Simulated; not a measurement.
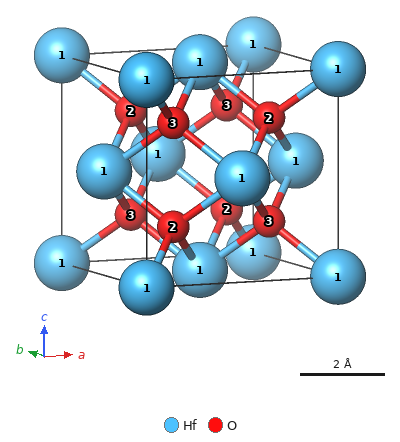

**Figure 1.** The structure as given in the input (ball-and-stick view of the cell 4 times as large as that of the calculation, set on its symmetry axes, seen slightly off an axis; atoms are numbered from 1 in the order of the input). Near neighbours in the crystal (not all of them lie inside the picture): Hf has 8 O at 2.18 Å; O has 4 Hf at 2.18 Å.

Run report: HfO2, geometry relaxation (part 1 of 2)

System: HfO2 (Fm-3m, 3 atoms in the cell).
Method: DFT PBEsol, scalar-relativistic, plane waves, PAW, no spin polarisation.

The structure derives from an entry of the Crystallography Open Database. It belongs to a series of runs on one base structure; here: relaxed at 16 GPa. Figures and captions count atoms from 1; the log counts them from 0 in places.

Input file
```yaml
crystal:
  lattice:
    - [0.0, 2.5218796504, 2.5218796504]
    - [2.5218796504, 0.0, 2.5218796504]
    - [2.5218796504, 2.5218796504, 0.0]
  atoms:
    - { symbol: Hf, position: [0.0, 0.0, 0.0] }
    - { symbol: O, position: [0.25, 0.25, 0.25] }
    - { symbol: O, position: [0.75, 0.75, 0.75] }
basis:
  ecutwfc: 420
kpoints:
  mp_grid: { grid: [8, 8, 8] }
hamiltonian:
  xc: pbesol
scf:
  occupations: { method: fixed }
output:
  forces: true
  stress: true
  eigenvalues: true
relax:
  adjacent_minimum: "off"
  f_tol: 0.001
  max_steps: 60
  cell: { stress_tol: 0.02, p_target: 16.0 }
```

Machine: 1 thread of Intel Xeon (Sapphire Rapids), 32 GiB of memory available, shared host.

Run as:
```bash
dft run input.yaml --threads 1 --pin off --max-ram 3072MiB --backend cpu --events-out ev --progress --plain --runs-dir out
```

What the program printed
```
Engine: dft, x86_64-unknown-linux-gnu
Pseudopotentials: kind: paw
Pseudopotential: Hf, paw, valence charge 26, recommended cutoff 420 eV (normal), Hf.paw
Pseudopotential: O, paw, valence charge 6, recommended cutoff 420 eV (normal), O.paw
Functional definition: PBEsol
  exchange = pbesol_x
  correlation = pbesol_c
Crystal: 3 atoms, lattice volume = 32.078 Å³
Basis set: ecut = 420 eV, 609 PW (Γ), exchange–correlation on 48×48×48 points (8 copies of the dense FFT grid, shifted against one another)
Bands: 23, of which v1, the nominal top of the filled ones, is band 19 counted from 1 (18 counted from 0)
Symmetry: 48 space group operations
Space group: Fm-3m (ITA 225), of the structure as read, at distance tolerance 3.2e-5 Å
k-points: 29 of 512
Non-local potential: Hf, projectors of the file, l = 0: 3, l = 1: 2, l = 2: 2, l = 3: 3
Non-local potential: O, projectors of the file, l = 0: 2, l = 1: 2, l = 2: 1
PAW form: soft (Blöchl's): semilocal exchange-correlation on the pseudo side does not see the compensation charge
PAW frozen core: Hf, regenerated for the run's functional, and the local potential with it (the file was generated under x = pbe(κ = 0.804, μ = 0.2195149727645171), c = pbe(β = 0.06672455060314922))
PAW frozen core: O, regenerated for the run's functional, and the local potential with it (the file was generated under x = pbe(κ = 0.804, μ = 0.2195149727645171), c = pbe(β = 0.06672455060314922))
PAW one-centre angular grid: Hf, 590 points (default); XC on 64 Gauss nodes
PAW one-centre angular grid: O, 110 points (default); XC on 64 Gauss nodes
Initial density: superposition of atomic densities (neutral atoms: chi_scale 0, normalization atom), corrected by the library's trained network
Initial wavefunctions: pseudopotential atomic-orbital guess
Functional: x = pbesol(κ = 0.804, μ = 0.12345679012345678), c = pbesol(β = 0.046)
SCF iter   1: F=—  HF=-16725.091946 eV  |F-HF|=—  |Δ(HF+E_count)|=         —  Δρ=1.70e-2  dr2=7.28e-2  ethr=1.77e-3  ⟨swp⟩=4.0  Hψ=2191  notcnv=0  defer=56
preconditioner: auto → none  [insulator: Δε(μ)=3.492 eV  Ē_g=18.200 eV  n_scr=14 (ndim 8)  ℏωp=39.3 eV  f_vac=0.061  ε∞_Penn≈5.7]
SCF iter   2: F=—  HF=-16725.080645 eV  |F-HF|=—  |Δ(HF+E_count)|=   1.13e-2  Δρ=1.02e-2  dr2=2.73e-2  ethr=1.92e-4  ⟨swp⟩=2.0  Hψ=1389  notcnv=0  defer=58
SCF iter   3: F=—  HF=-16725.073182 eV  |F-HF|=—  |Δ(HF+E_count)|=   7.46e-3  Δρ=1.34e-3  dr2=2.36e-4  ethr=7.19e-5  ⟨swp⟩=2.0  Hψ=1124  notcnv=0  defer=58
SCF iter   4: F=—  HF=-16725.073278 eV  |F-HF|=—  |Δ(HF+E_count)|=   9.59e-5  Δρ=5.36e-4  dr2=2.79e-5  ethr=6.20e-7  ⟨swp⟩=2.6  Hψ=1210  notcnv=0  defer=57
SCF iter   5: F=—  HF=-16725.073270 eV  |F-HF|=—  |Δ(HF+E_count)|=   7.68e-6  Δρ=1.22e-4  dr2=1.45e-6  ethr=7.34e-8  ⟨swp⟩=2.6  Hψ=1234  notcnv=0
SCF iter   6: F=-16725.073272 eV  HF=-16725.073272 eV  |F-HF|=3.35e-9  |Δ(HF+E_count)|=   2.01e-6  Δρ=7.52e-6  dr2=8.52e-9  ethr=2.63e-10  ⟨swp⟩=6.9  Hψ=3297  notcnv=0
SCF 1 converged in 6 iterations: F = -16725.073272 eV  dr2 = 8.52e-9
  greatest PAW one-centre occupation: 0.999 electrons in one spin orbital (limit 2), on the Hf atom at site 0 (counted from 0), in its partial waves of l = 3
relax step   1: F+E_penalty+E_count = -16725.07327214 eV  Δ(F+E_penalty+E_count) = +0.000e0 eV  max|allowed force component| = 2.313e-18 eV/Å  Δτ_max = 0.0000 Å  P = +0.003 GPa  Ω = 32.078 Å³  (6 SCF iters, dr2 threshold 1.00e-7 eV, accepted)
Crystal: 3 atoms, lattice volume = 29.921 Å³
Basis set: ecut = 420 eV, 561 PW (Γ), exchange–correlation on 48×48×48 points (8 copies of the dense FFT grid, shifted against one another)
Initial density: handed on by an earlier stage of this run
Initial wavefunctions: those handed on with the density
iter 1 solved again at ethr=6.73e-5 eV; its pass at ethr=3.10e-3 eV (dr2=2.56e-2 eV) is discarded
SCF iter   1: F=—  HF=-16724.955581 eV  |F-HF|=—  |Δ(HF+E_count)|=         —  Δρ=1.02e-2  dr2=2.57e-2  ethr=6.73e-5  ⟨swp⟩=1.1  Hψ=3121  notcnv=0  defer=14
preconditioner: auto → none  [insulator: Δε(μ)=3.892 eV  Ē_g=18.649 eV  n_scr=14 (ndim 8)  ℏωp=40.7 eV  f_vac=0.044  ε∞_Penn≈5.8]
SCF iter   2: F=—  HF=-16724.948459 eV  |F-HF|=—  |Δ(HF+E_count)|=   7.12e-3  Δρ=3.71e-3  dr2=3.91e-3  ethr=6.73e-5  ⟨swp⟩=2.1  Hψ=1164  notcnv=0  defer=58
SCF iter   3: F=—  HF=-16724.947680 eV  |F-HF|=—  |Δ(HF+E_count)|=   7.79e-4  Δρ=1.99e-3  dr2=9.63e-4  ethr=1.03e-5  ⟨swp⟩=2.5  Hψ=1142  notcnv=0  defer=58
SCF iter   4: F=—  HF=-16724.947523 eV  |F-HF|=—  |Δ(HF+E_count)|=   1.57e-4  Δρ=4.53e-4  dr2=3.08e-5  ethr=2.53e-6  ⟨swp⟩=2.0  Hψ=1152  notcnv=0  defer=58
SCF iter   5: F=—  HF=-16724.947494 eV  |F-HF|=—  |Δ(HF+E_count)|=   2.95e-5  Δρ=2.02e-4  dr2=4.66e-6  ethr=8.10e-8  ⟨swp⟩=2.0  Hψ=1178  notcnv=0  defer=8
SCF iter   6: F=-16724.947498 eV  HF=-16724.947498 eV  |F-HF|=4.31e-8  |Δ(HF+E_count)|=   4.16e-6  Δρ=2.35e-5  dr2=5.97e-8  ethr=7.89e-10  ⟨swp⟩=5.8  Hψ=3780  notcnv=0
SCF 2 converged in 6 iterations: F = -16724.947498 eV  dr2 = 5.97e-8
relax step   2: F+E_penalty+E_count = -16724.94749816 eV  Δ(F+E_penalty+E_count) = +1.258e-1 eV  max|allowed force component| = 1.214e-17 eV/Å  Δτ_max = 0.0000 Å  P = +21.915 GPa  Ω = 29.921 Å³  energy of the carried Pulay correction = +1.352e-2 eV  (6 SCF iters, dr2 threshold 3.00e-7 eV, accepted)
Crystal: 3 atoms, lattice volume = 30.474 Å³
iter 1 solved again at ethr=5.28e-6 eV; its pass at ethr=3.10e-3 eV (dr2=2.01e-3 eV) is discarded
SCF iter   1: F=—  HF=-16725.009119 eV  |F-HF|=—  |Δ(HF+E_count)|=         —  Δρ=2.85e-3  dr2=2.03e-3  ethr=5.28e-6  ⟨swp⟩=1.3  Hψ=3064  notcnv=0  defer=57
preconditioner: auto → none  [insulator: Δε(μ)=3.790 eV  Ē_g=18.501 eV  n_scr=14 (ndim 8)  ℏωp=40.4 eV  f_vac=0.061  ε∞_Penn≈5.8]
SCF iter   2: F=—  HF=-16725.008592 eV  |F-HF|=—  |Δ(HF+E_count)|=   5.27e-4  Δρ=1.06e-3  dr2=3.28e-4  ethr=5.28e-6  ⟨swp⟩=2.0  Hψ=1160  notcnv=0  defer=58
SCF iter   3: F=—  HF=-16725.008526 eV  |F-HF|=—  |Δ(HF+E_count)|=   6.59e-5  Δρ=5.48e-4  dr2=7.55e-5  ethr=8.64e-7  ⟨swp⟩=2.0  Hψ=1123  notcnv=0  defer=55
SCF iter   4: F=—  HF=-16725.008485 eV  |F-HF|=—  |Δ(HF+E_count)|=   4.16e-5  Δρ=1.26e-4  dr2=2.50e-6  ethr=1.99e-7  ⟨swp⟩=2.0  Hψ=1102  notcnv=0  defer=2
SCF iter   5: F=—  HF=-16725.008484 eV  |F-HF|=—  |Δ(HF+E_count)|=   4.29e-7  Δρ=5.55e-5  dr2=3.70e-7  ethr=7.89e-10  ⟨swp⟩=7.1  Hψ=3601  notcnv=0
SCF iter   6: F=-16725.008485 eV  HF=-16725.008485 eV  |F-HF|=3.32e-9  |Δ(HF+E_count)|=   3.22e-7  Δρ=6.10e-6  dr2=4.34e-9  ethr=7.89e-10  ⟨swp⟩=5.1  Hψ=2952  notcnv=0
SCF 3 converged in 6 iterations: F = -16725.008485 eV  dr2 = 4.34e-9
relax step   3: F+E_penalty+E_count = -16725.00848451 eV  Δ(F+E_penalty+E_count) = -6.099e-2 eV  max|allowed force component| = 7.517e-18 eV/Å  Δτ_max = 0.0000 Å  P = +15.575 GPa  Ω = 30.474 Å³  energy of the carried Pulay correction = +9.966e-3 eV  (6 SCF iters, dr2 threshold 3.00e-7 eV, accepted)
Crystal: 3 atoms, lattice volume = 30.436 Å³
iter 1 solved again at ethr=3.05e-8 eV; its pass at ethr=3.10e-3 eV (dr2=1.16e-5 eV) is discarded
SCF iter   1: F=—  HF=-16725.005042 eV  |F-HF|=—  |Δ(HF+E_count)|=         —  Δρ=1.91e-4  dr2=8.98e-6  ethr=3.05e-8  ⟨swp⟩=2.0  Hψ=2970  notcnv=0
preconditioner: auto → none  [insulator: Δε(μ)=3.807 eV  Ē_g=18.520 eV  n_scr=14 (ndim 8)  ℏωp=40.4 eV  f_vac=0.054  ε∞_Penn≈5.8]
SCF iter   2: F=—  HF=-16725.005011 eV  |F-HF|=—  |Δ(HF+E_count)|=   3.10e-5  Δρ=7.13e-5  dr2=1.49e-6  ethr=2.36e-8  ⟨swp⟩=2.0  Hψ=1102  notcnv=0
SCF iter   3: F=—  HF=-16725.005010 eV  |F-HF|=—  |Δ(HF+E_count)|=   3.22e-7  Δρ=3.67e-5  dr2=3.29e-7  ethr=7.89e-10  ⟨swp⟩=6.8  Hψ=3359  notcnv=0
SCF iter   4: F=-16725.005010 eV  HF=-16725.005010 eV  |F-HF|=1.12e-8  |Δ(HF+E_count)|=   6.03e-8  Δρ=7.07e-6  dr2=1.05e-8  ethr=7.89e-10  ⟨swp⟩=4.4  Hψ=2366  notcnv=0
SCF 4 converged in 4 iterations: F = -16725.005010 eV  dr2 = 1.05e-8
relax step   4: F+E_penalty+E_count = -16725.00501020 eV  Δ(F+E_penalty+E_count) = +3.474e-3 eV  max|allowed force component| = 1.484e-17 eV/Å  Δτ_max = 0.0000 Å  P = +15.991 GPa  Ω = 30.436 Å³  energy of the carried Pulay correction = +1.021e-2 eV  (4 SCF iters, dr2 threshold 3.00e-7 eV, accepted)
Initial wavefunctions: pseudopotential atomic-orbital guess (no wavefunctions were taken with the density)
iter 1 solved again at ethr=3.75e-8 eV; its pass at ethr=3.10e-3 eV (dr2=1.42e-5 eV) is discarded
SCF iter   1: F=—  HF=-16724.997376 eV  |F-HF|=—  |Δ(HF+E_count)|=         —  Δρ=4.89e-4  dr2=1.01e-5  ethr=3.75e-8  ⟨swp⟩=3.4  Hψ=4231  notcnv=0  defer=57
preconditioner: auto → none  [insulator: Δε(μ)=3.805 eV  Ē_g=18.519 eV  n_scr=14 (ndim 8)  ℏωp=40.4 eV  f_vac=0.055  ε∞_Penn≈5.8]
SCF iter   2: F=—  HF=-16724.997353 eV  |F-HF|=—  |Δ(HF+E_count)|=   2.27e-5  Δρ=2.38e-4  dr2=5.03e-6  ethr=2.67e-8  ⟨swp⟩=2.0  Hψ=1218  notcnv=0  defer=52
SCF iter   3: F=—  HF=-16724.997355 eV  |F-HF|=—  |Δ(HF+E_count)|=   2.00e-6  Δρ=1.26e-4  dr2=1.38e-6  ethr=1.32e-8  ⟨swp⟩=2.0  Hψ=1156  notcnv=0  defer=3
SCF iter   4: F=—  HF=-16724.997356 eV  |F-HF|=—  |Δ(HF+E_count)|=   1.08e-6  Δρ=2.23e-5  dr2=4.26e-8  ethr=3.63e-9  ⟨swp⟩=2.0  Hψ=1106  notcnv=0
SCF iter   5: F=—  HF=-16724.997356 eV  |F-HF|=—  |Δ(HF+E_count)|=   2.38e-8  Δρ=5.40e-6  dr2=2.00e-9  ethr=1.12e-10  ⟨swp⟩=2.2  Hψ=1167  notcnv=0
SCF iter   6: F=—  HF=-16724.997356 eV  |F-HF|=—  |Δ(HF+E_count)|=   1.86e-9  Δρ=9.72e-7  dr2=1.04e-10  ethr=5.27e-12  ⟨swp⟩=2.5  Hψ=1316  notcnv=0
SCF iter   7: F=-16724.997356 eV  HF=-16724.997356 eV  |F-HF|=3.64e-12  |Δ(HF+E_count)|=  5.09e-11  Δρ=1.72e-7  dr2=4.36e-12  ethr=1.00e-12  ⟨swp⟩=6.2  Hψ=3882  notcnv=0
SCF 5 converged in 7 iterations: F = -16724.997356 eV  dr2 = 4.36e-12
relax step   5: F+E_penalty+E_count = -16724.99735599 eV  Δ(F+E_penalty+E_count) = +7.654e-3 eV  max|allowed force component| = 1.099e-17 eV/Å  Δτ_max = 0.0000 Å  P = +15.520 GPa  Ω = 30.436 Å³  stress off target by 4.80e-1 GPa  SCF on the basis re-selected at this cell (its energy is not comparable with the rows above)  (7 SCF iters)
basis re-selected at this cell: Δ(F+E_penalty+E_count) = +7.654e-3 eV, ΔP = -0.471 GPa vs the last step (what re-selecting the basis moved, of the pressure what is left beyond the Pulay correction that the steps carried, after the strain that the cell walked since its last selection, with what the two solves' SCF thresholds leave and, on support functions, any second-order correction that the steps lacked; it is no measure of the basis error at this ecutwfc). This SCF's stress stands 4.80e-1 GPa from its target on what of the cell is left free (relax.cell.stress_tol is 2.00e-2 GPa) and its largest allowed force component is 1.10e-17 eV/Å (relax.f_tol is 1.00e-3 eV/Å): not within both, so this SCF does not close the relaxation
Crystal: 3 atoms, lattice volume = 30.393 Å³
iter 1 solved again at ethr=4.10e-8 eV; its pass at ethr=3.10e-3 eV (dr2=1.56e-5 eV) is discarded
SCF iter   1: F=—  HF=-16724.993390 eV  |F-HF|=—  |Δ(HF+E_count)|=         —  Δρ=2.20e-4  dr2=1.21e-5  ethr=4.10e-8  ⟨swp⟩=2.0  Hψ=2970  notcnv=0
preconditioner: auto → none  [insulator: Δε(μ)=3.810 eV  Ē_g=18.526 eV  n_scr=14 (ndim 8)  ℏωp=40.4 eV  f_vac=0.054  ε∞_Penn≈5.8]
SCF iter   2: F=—  HF=-16724.993360 eV  |F-HF|=—  |Δ(HF+E_count)|=   3.01e-5  Δρ=8.30e-5  dr2=2.02e-6  ethr=3.17e-8  ⟨swp⟩=2.0  Hψ=1102  notcnv=0
SCF iter   3: F=—  HF=-16724.993360 eV  |F-HF|=—  |Δ(HF+E_count)|=   3.98e-7  Δρ=4.30e-5  dr2=4.58e-7  ethr=5.31e-9  ⟨swp⟩=2.0  Hψ=1076  notcnv=0
SCF iter   4: F=-16724.993360 eV  HF=-16724.993360 eV  |F-HF|=1.32e-8  |Δ(HF+E_count)|=   7.15e-8  Δρ=9.56e-6  dr2=1.43e-8  ethr=7.89e-10  ⟨swp⟩=6.4  Hψ=3108  notcnv=0
SCF 6 converged in 4 iterations: F = -16724.993360 eV  dr2 = 1.43e-8
relax step   6: F+E_penalty+E_count = -16724.99335985 eV  Δ(F+E_penalty+E_count) = +3.996e-3 eV  max|allowed force component| = 1.484e-17 eV/Å  Δτ_max = 0.0000 Å  P = +16.000 GPa  Ω = 30.393 Å³  energy of the carried Pulay correction = +2.733e-4 eV  (4 SCF iters, dr2 threshold 3.00e-7 eV, accepted)
iter 1 solved again at ethr=1.76e-8 eV; its pass at ethr=3.10e-3 eV (dr2=6.70e-6 eV) is discarded
```
